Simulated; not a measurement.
# How the atoms of BN vibrate

BN, hexagonal, space group P6̄m2 (No. 187); a = 2.504 Å and c = 6.993 Å. Drawn are two of the zone-centre modes. The arrows give direction and relative size of each atom's displacement. Modes computed with PBEsol by linear response (a plane-wave cutoff of 420 eV and 9 × 9 × 4 k-points), at the computed lattice constants.

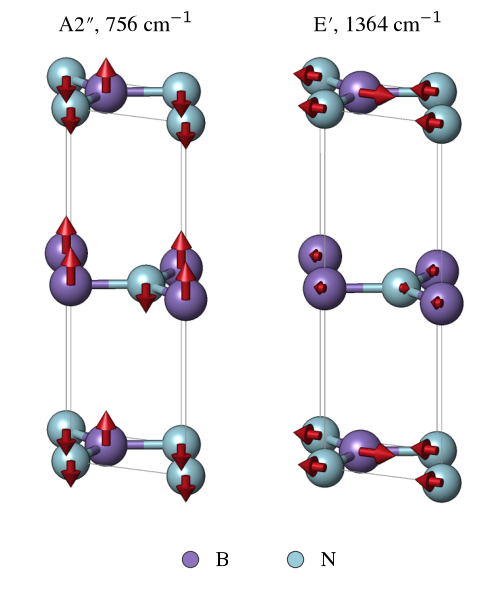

The A2″ mode at 756 cm⁻¹: B has 56 % of the kinetic energy. It absorbs infrared light. The E′ mode at 1364 cm⁻¹ is twofold, so the motion can also point elsewhere; in it B has 56 % of the kinetic energy. It absorbs infrared light. For polar vibrations these are the transverse frequencies; the longitudinal partner, which the crystal's own electric field lifts, lies higher.

This is not the usual form of BN, which has the space group P6₃/mmc.

Run time: 17 s on 4 threads of Arm Neoverse V2, shared host (DFPT phonons, PBEsol, BN, 4 atoms, k-mesh 9×9×4, cutoff 420 eV).
